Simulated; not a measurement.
CoSb2O6, space group P4_2/mnm: site moment.

Level of theory: PBEsol with U = 3.5 eV on Co d; plane-wave spin-polarised DFT, collinear, default PAW files, self-consistent single point. Run with cutoff 420 eV, 6×6×4 k-mesh, Fermi-Dirac occupations, smearing width 0.05 eV, initial order ferro ++, supercell matrix ([1, 0, 0], [0, 1, 0], [0, 0, 1]), start orbitals atoms, PAW set soft 2, starting moments on Co, summing to 6 μB. The run is spin-polarised, with a total moment of 6.00 μB a cell. Functional: PBEsol with U = 3.5 eV on Co d. The state is ferromagnetic and need not be the lowest. The cell is a database entry; whether it is the phase that this substance takes at low temperature was not checked, so the results belong to this structure alone.

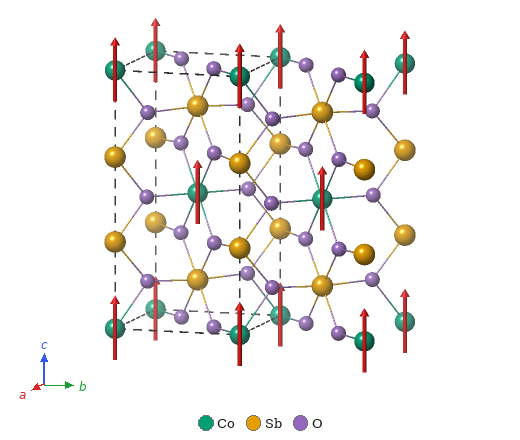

Site moment as arrows, the longest 2.55 μB. Up and down stand for the sign. Arrows give size and sign along the axis of quantisation, drawn up and down the page. 1×2×1 cells are drawn. Some periodic images of atoms are drawn too.

What are the main numbers here, and why do they look so?

Of the site moment by atom, the largest in size is 2.55 μB, on Co1. The site moments add up to 5.58 μB, near the cell's 6.00 μB; the rest lies between the atoms. Symmetry leaves 4 kinds of site among the 18 atoms, and equivalent atoms carry values of equal size.

Measured cost: 5.5 s on 1 × NVIDIA GB200 (shared by up to 2 runs) with 32 threads of Arm Neoverse V2, shared host (SCF, PBEsol+U, spin-polarised, CoSb2O6, 18 atoms, k-mesh 6×6×4, cutoff 420 eV).

[Hosts, paths, dates, database ids (printed as entryN), source tags and the programs' standing remarks are cut or masked in the printed files.]

[Where a cell is said to come from a database of computed structures, the database is the Materials Project.]
